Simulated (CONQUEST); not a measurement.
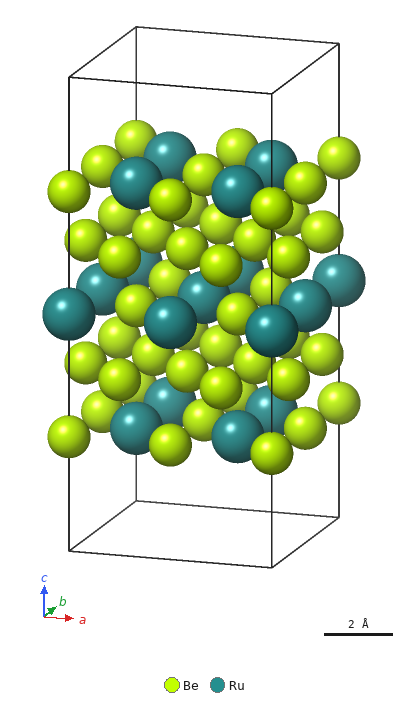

Fig. 1: The structure (spheres-only view of the 2 × 2 repeat of the cell, with the vacuum cut short, seen slightly off an axis).

**Be$_{7}$Ru$_{3}$: density-of-states run**

Be$_{7}$Ru$_{3}$ (slab, 10 atoms in the cell), computed with Kohn-Sham DFT of a periodic cell, AM05, PseudoDojo NC PBEsol, no spin polarisation (CONQUEST 1.3).

The structure derives from a Materials Project entry. It belongs to a series of runs on one base structure; here: the (0 0 1) slab of Be3Ru, cut from the database cell, not relaxed.

## The input
```
IO.Title Be7Ru3
IO.Coordinates coords.dat
IO.FractionalAtomicCoords T
IO.Iprint 2
IO.Iprint_init 1
General.NumberOfSpecies 2
General.PseudopotentialType hamann
General.FunctionalType -120135
General.DifferentFunctional T
AtomMove.TypeOfRun static
AtomMove.FullStress T
Grid.GridCutoff 100
DM.SolutionMethod diagon
Diag.MPMesh T
Diag.GammaCentred T
Diag.MPMeshX 6
Diag.MPMeshY 6
Diag.MPMeshZ 1
Diag.kT 0.00367493
minE.SCTolerance 1e-6
SC.MaxIters 100
IO.AtomChargeOutput T
SC.KerkerPreCondition T
SC.KerkerFactor 0.3
SC.LinearMixingFactor 0.3
IO.writeDOS T
IO.write_proj_DOS T
%block ChemicalSpeciesLabel
1 9.010 Be
2 101.070 Ru
%endblock
```

Launched with:
```bash
Conquest, then PostProcessCQ with the Process lines added to Conquest_input
```

## What the program printed
```
Simulation cell dimensions:     5.9812 a0 x     5.9812 a0 x    42.5137 a0

      Atomic coordinates (a0)
         Atom         X         Y         Z  Species
            1    0.0000    0.0000   28.3408        1
            2    2.9906    2.9906   28.3408        2
            3    2.9906    0.0000   24.7988        1
            4    0.0000    2.9906   24.7988        1
            5    2.9906    2.9906   21.2569        1
            6    0.0000    0.0000   21.2569        2
            7    0.0000    2.9906   17.7149        1
            8    2.9906    0.0000   17.7149        1
            9    0.0000    0.0000   14.1729        1
           10    2.9906    2.9906   14.1729        2

         Monkhorst-Pack mesh:   6 x   6 x   1 gamma-centred
        This calculation includes non-local pseudopotentials,
         with a maximum core radius of      8.12093677

    Job title: Be7Ru3
    Job to be run: static calculation

    Ground state search:
      Support functions represented with PAO basis
      1:1 PAO to SF mapping
      Non-spin-polarised electrons
      Solving for the K matrix using diagonalisation
      Using Fermi-Dirac smearing

    Integration grid size:     32 x   32 x  192

    Integration grid spacing:  0.187 a0 x 0.187 a0 x 0.221 a0

    Number of species:  2
    --------------------------------------------------------
    |   #  mass (au)  Charge (e)  SF Rad (a0)  NSF  Label  |
    --------------------------------------------------------
    |   1      9.010       4.000        8.414    2  Be     |
    |   2    101.070      16.000        8.193   10  Ru     |
    --------------------------------------------------------
          SCF tolerance:                 0.00000100
          SCF iterations:               100

    LibXC version:  6. 2. 2
    Using the GGA functional Armiento & Mattsson 05
    Using the GGA functional Armiento & Mattsson 05

           radial cut-off to be used is taken to be max PAO cut-off radius for this species:    8.120937

           greatest ang. mom. for making density from PAOs:  0

           radial cut-off to be used is taken to be max PAO cut-off radius for this species:    7.927485

           greatest ang. mom. for making density from PAOs:  2
    Minimum blocs/proc is     3072. Maximum blocs/proc is     3072
    set_atom_dens: In set_atomic_density, electrons :      76.000000000000
 matrix_size & matrix_size_padH =           44          44

    Screened ion int: energy:    -278.401405244342 Ha

    new_SC_potl: Starting.  Tolerance:  0.10000E-05

    PulayMixSC: Starting Pulay mixing, A_up =  0.300 A_dn =  0.300
    PulayMixSC: Spin non-polarised calculation.
    PulayMixSC: with Kerker preconditioning, q0 =  0.300
          Harris-Foulkes Energy            :      -398.234563146845176 Ha
          GroundState Energy (E-(1/2)TS)   :      -398.236333233713140 Ha
          Free Energy (E-TS)               :      -398.238103320581104 Ha
          DFT Total Energy                 :      -396.844975431940043 Ha
          Total number of electrons        :        75.999999999998920
    PulayMixSC: Pulay iteration     1 residual:              0.46522E-02
          Harris-Foulkes Energy            :      -398.088387008595362 Ha
          GroundState Energy (E-(1/2)TS)   :      -398.090059639104709 Ha
          Free Energy (E-TS)               :      -398.091732269614056 Ha
          DFT Total Energy                 :      -397.064740433656198 Ha
          Total number of electrons        :        75.999995534702194
    PulayMixSC: Pulay iteration     2 residual:              0.37532E-02
          Harris-Foulkes Energy            :      -397.783356609440602 Ha
          GroundState Energy (E-(1/2)TS)   :      -397.785696006172941 Ha
          Free Energy (E-TS)               :      -397.788035402905336 Ha
          DFT Total Energy                 :      -397.406953507702383 Ha
          Total number of electrons        :        75.999972872616681
    PulayMixSC: Pulay iteration     3 residual:              0.13773E-02
          Harris-Foulkes Energy            :      -397.769862587883551 Ha
          GroundState Energy (E-(1/2)TS)   :      -397.772070297048231 Ha
          Free Energy (E-TS)               :      -397.774278006212910 Ha
          DFT Total Energy                 :      -397.485384815400039 Ha
          Total number of electrons        :        75.999969385111640
    PulayMixSC: Pulay iteration     4 residual:              0.11412E-02
          Harris-Foulkes Energy            :      -397.733985130500514 Ha
          GroundState Energy (E-(1/2)TS)   :      -397.735971185002711 Ha
          Free Energy (E-TS)               :      -397.737957239504908 Ha
          DFT Total Energy                 :      -397.603357662124608 Ha
          Total number of electrons        :        75.999955772532999
    PulayMixSC: Pulay iteration     5 residual:              0.74163E-03
          Harris-Foulkes Energy            :      -397.724495956569115 Ha
          GroundState Energy (E-(1/2)TS)   :      -397.726718212981268 Ha
          Free Energy (E-TS)               :      -397.728940469393422 Ha
          DFT Total Energy                 :      -397.500664754130298 Ha
          Total number of electrons        :        75.999959229634456
    PulayMixSC: Pulay iteration     6 residual:              0.63203E-03
          Harris-Foulkes Energy            :      -397.713454272570289 Ha
          GroundState Energy (E-(1/2)TS)   :      -397.715610584681940 Ha
          Free Energy (E-TS)               :      -397.717766896793592 Ha
          DFT Total Energy                 :      -397.589565862120708 Ha
          Total number of electrons        :        75.999956445563356
    PulayMixSC: Pulay iteration     7 residual:              0.44433E-03
          Harris-Foulkes Energy            :      -397.700556933895314 Ha
          GroundState Energy (E-(1/2)TS)   :      -397.702730578789499 Ha
          Free Energy (E-TS)               :      -397.704904223683684 Ha
          DFT Total Energy                 :      -397.608922247565545 Ha
          Total number of electrons        :        75.999958810606515
    PulayMixSC: Pulay iteration     8 residual:              0.35376E-03
          Harris-Foulkes Energy            :      -397.691596490954453 Ha
          GroundState Energy (E-(1/2)TS)   :      -397.693725654224636 Ha
          Free Energy (E-TS)               :      -397.695854817494762 Ha
          DFT Total Energy                 :      -397.635418432104757 Ha
          Total number of electrons        :        75.999957136185600
    PulayMixSC: Pulay iteration     9 residual:              0.29309E-03
          Harris-Foulkes Energy            :      -397.688895784969077 Ha
          GroundState Energy (E-(1/2)TS)   :      -397.691045692428645 Ha
          Free Energy (E-TS)               :      -397.693195599888156 Ha
          DFT Total Energy                 :      -397.636417614423920 Ha
          Total number of electrons        :        75.999956315627387
    PulayMixSC: Pulay iteration    10 residual:              0.26017E-03
          Harris-Foulkes Energy            :      -397.686827450962312 Ha
          GroundState Energy (E-(1/2)TS)   :      -397.688981124902284 Ha
          Free Energy (E-TS)               :      -397.691134798842313 Ha
          DFT Total Energy                 :      -397.644238810741740 Ha
          Total number of electrons        :        75.999955283754431
[... 40 further cycles ...]
    PulayMixSC: Pulay iteration    51 residual:              0.52220E-05
          Harris-Foulkes Energy            :      -397.669970647403375 Ha
          GroundState Energy (E-(1/2)TS)   :      -397.672099815126160 Ha
          Free Energy (E-TS)               :      -397.674228982848945 Ha
          DFT Total Energy                 :      -397.669960531060042 Ha
          Total number of electrons        :        75.999963794527332
    PulayMixSC: Pulay iteration    52 residual:              0.36819E-05
          Harris-Foulkes Energy            :      -397.669965199917897 Ha
          GroundState Energy (E-(1/2)TS)   :      -397.672094558321533 Ha
          Free Energy (E-TS)               :      -397.674223916725168 Ha
          DFT Total Energy                 :      -397.669960413862384 Ha
          Total number of electrons        :        75.999962894617639
    PulayMixSC: Pulay iteration    53 residual:              0.30691E-05
          Harris-Foulkes Energy            :      -397.669964404970983 Ha
          GroundState Energy (E-(1/2)TS)   :      -397.672094193190617 Ha
          Free Energy (E-TS)               :      -397.674223981410307 Ha
          DFT Total Energy                 :      -397.669959003008330 Ha
          Total number of electrons        :        75.999955458302537
    PulayMixSC: Pulay iteration    54 residual:              0.22868E-05
          Harris-Foulkes Energy            :      -397.669967784321784 Ha
          GroundState Energy (E-(1/2)TS)   :      -397.672097807698549 Ha
          Free Energy (E-TS)               :      -397.674227831075257 Ha
          DFT Total Energy                 :      -397.669958451276102 Ha
          Total number of electrons        :        75.999953441295958
    PulayMixSC: Pulay iteration    55 residual:              0.20635E-05
          Harris-Foulkes Energy            :      -397.669977315562164 Ha
          GroundState Energy (E-(1/2)TS)   :      -397.672107492843622 Ha
          Free Energy (E-TS)               :      -397.674237670125081 Ha
          DFT Total Energy                 :      -397.669957864007529 Ha
          Total number of electrons        :        75.999959694428725
    PulayMixSC: Pulay iteration    56 residual:              0.15240E-05
          Harris-Foulkes Energy            :      -397.669977524419778 Ha
          GroundState Energy (E-(1/2)TS)   :      -397.672107689800839 Ha
          Free Energy (E-TS)               :      -397.674237855181843 Ha
          DFT Total Energy                 :      -397.669957840073153 Ha
          Total number of electrons        :        75.999959241463372
    PulayMixSC: Pulay iteration    57 residual:              0.14826E-05
          Harris-Foulkes Energy            :      -397.669981482300955 Ha
          GroundState Energy (E-(1/2)TS)   :      -397.672111577718908 Ha
          Free Energy (E-TS)               :      -397.674241673136805 Ha
          DFT Total Energy                 :      -397.669958545872305 Ha
          Total number of electrons        :        75.999952263059996
    PulayMixSC: Pulay iteration    58 residual:              0.12568E-05
          Harris-Foulkes Energy            :      -397.669982521670988 Ha
          GroundState Energy (E-(1/2)TS)   :      -397.672112566647456 Ha
          Free Energy (E-TS)               :      -397.674242611623981 Ha
          DFT Total Energy                 :      -397.669958540081325 Ha
          Total number of electrons        :        75.999954120851996
    PulayMixSC: Pulay iteration    59 residual:              0.11624E-05
          Harris-Foulkes Energy            :      -397.669985944640587 Ha
          GroundState Energy (E-(1/2)TS)   :      -397.672115769117738 Ha
          Free Energy (E-TS)               :      -397.674245593594890 Ha
          DFT Total Energy                 :      -397.669959480686089 Ha
          Total number of electrons        :        75.999957274776875
    PulayMixSC: Pulay iteration    60 residual:              0.99925E-06
    PulayMixSC: Reached SCF tolerance of  0.99925E-06 after     60 iterations
      | Number of electrons      =        75.999957
      |* band energy as 2Tr[K.H] =      -115.871262273951544 Ha
      |  screened ion-ion energy =      -278.401405244342470 Ha
      |  Ha correction           =         0.013402088442970 Ha
      |  XC correction           =        -3.410580159041996 Ha
      | GS Energy as E-(1/2)TS   =      -397.672115769117738 Ha
      | Free Energy as E-TS      =      -397.674245593594890 Ha
      |* Harris-Foulkes energy   =      -397.669985944640587 Ha
      |* DFT total energy        =      -397.669959480686089 Ha
      |  estimated accuracy      =        -0.000026463954498 Ha
    get_E_and_F: Change in energy during last step of electronic optimisation: -0.34230E-05

    BIBLIOGRAPHY: Please consider citing the following references in the conquest.bib file

    CONQUEST:         Bowler2002pt, Miyazaki2004, Nakata2020
    Basis:            Bowler2019
    DM:               Bowler:2006xr
    Pseudopotentials: Hamann2013, Bowler2019
    XC references from LibXC:
      R. Armiento and A. E. Mattsson.,  Phys. Rev. B 72, 085108 (2005)
      R. Armiento and A. E. Mattsson.,  Phys. Rev. B 72, 085108 (2005)

    Warnings written to file Conquest_warnings; please check
```

## File coords.dat
```
    5.9811884087     0.0000000000     0.0000000000
    0.0000000000     5.9811884087     0.0000000000
    0.0000000000     0.0000000000    42.5137208037
10
  0.0000000000   0.0000000000   0.6666265460 1 T T T
  0.5000000000   0.5000000000   0.6666265460 2 T T T
  0.5000000000   0.0000000000   0.5833132730 1 T T T
  0.0000000000   0.5000000000   0.5833132730 1 T T T
  0.5000000000   0.5000000000   0.5000000000 1 T T T
  0.0000000000   0.0000000000   0.5000000000 2 T T T
  0.0000000000   0.5000000000   0.4166867270 1 T T T
  0.5000000000   0.0000000000   0.4166867270 1 T T T
  0.0000000000   0.0000000000   0.3333734540 1 T T T
  0.5000000000   0.5000000000   0.3333734540 2 T T T
```

## File PostProcessCQ.log
```
CONQUEST charge density conversion and STM image simulation

D. R. Bowler (UCL) and A. Nakata (NIMS)

  Creating projected density of states (pDOS); also generating DOS

  Calculating density of states (DOS)
    Reading k-points from eigenvalues file, not setting from input file
    Fermi level:     -0.12706 Ha   (=    -3.457 eV)
  Reading bands between   -0.100E+13Ha and    0.100E+13Ha
  Bands     1 to    44 were written out by CONQUEST
  DOS lower limit set by user:     -0.92710 Ha
  DOS upper limit set by user:      0.37290 Ha
  Sigma set by user:     0.002000 Ha
  Dividing DOS into   401 bins of width     0.003290 Ha
 iDOS_low is    19.000000015200072
  DOS between      -0.935 Ha and Ef integrates to       37.999 electrons
  DOS between      -0.935 Ha and       0.381 Ha integrates to       49.997 electrons

  Calculating projected density of states (DOS)
    Resolving in l
    Producing pDOS for all atoms in cell
  Opening block file: hilbert_make_blk.dat
  Original run on        1 processors
  Results of integrating pDOS between      -0.935 and       0.381 Ha (electrons per atom).
       Atom       Total        l=0        l=1        l=2
          1       1.420      1.420      0.000      0.000
          2       8.758      0.808      0.047      7.903
          3       1.692      1.692      0.000      0.000
          4       1.692      1.692      0.000      0.000
          5       1.509      1.509      0.000      0.000
          6       9.365      1.237      0.064      8.064
          7       1.692      1.692      0.000      0.000
          8       1.692      1.692      0.000      0.000
          9       1.420      1.420      0.000      0.000
         10       8.758      0.808      0.047      7.903
  Integrated pDOS:      37.999 electrons
```

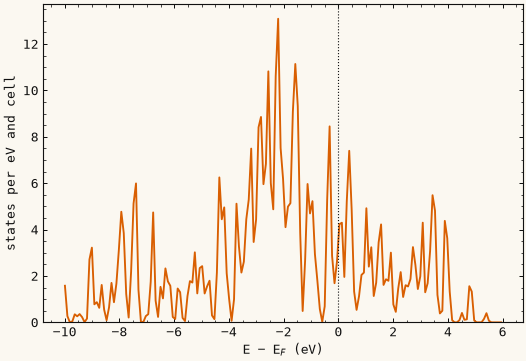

Fig. 2: Density of states from the levels on the mesh of the run, whose fine structure reflects that mesh, with energies from the Fermi level of the run. At the top of the window the curve may fall because the computed bands end.

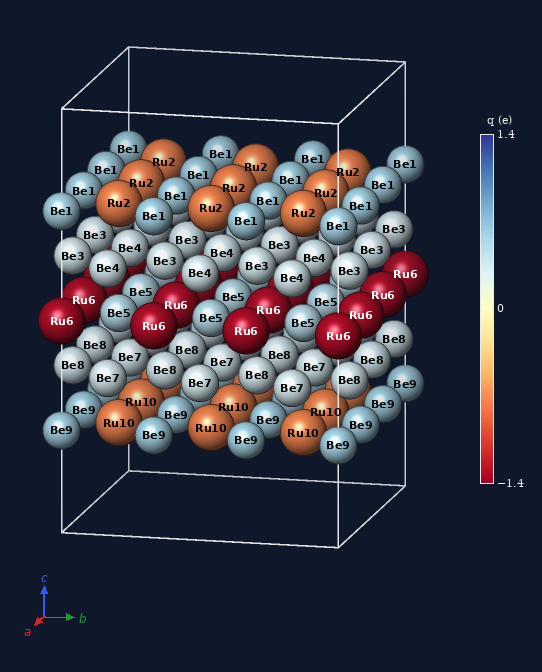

Fig. 3: Mulliken charges, as the colour of each atom (spheres-only view of the 3 × 3 repeat of the cell, with the vacuum cut short, seen slightly off an axis; atoms are numbered from 1 in the order of the input). By element: Be +0.29 to +0.56 and Ru −1.31 to −0.72 e.

## Summary

```json
{"quantity": "outcome", "value": "converged"}
{"quantity": "electrons treated", "value": "76"}
{"quantity": "free energy", "value": "−10821.2675 eV"}
{"quantity": "Fermi energy of the self-consistent step", "value": "−3.457 eV"}
{"quantity": "gap on the k-point mesh", "value": "none (metallic)"}
{"quantity": "hardware", "value": "1 thread of Intel Xeon @ 2.80GHz (Skylake/Cascade Lake), 24 GiB of memory available, shared host"}
{"quantity": "wall time", "value": "98 s"}
{"quantity": "peak memory", "value": "0.46 GiB"}
```

## Remarks

Further notes kept with the run: read_and_write: Functional in input file differs to pseudopotential but proceeding: -120135 -116133. Points of doubt noted for this run: potential of other functional; small atomic basis.
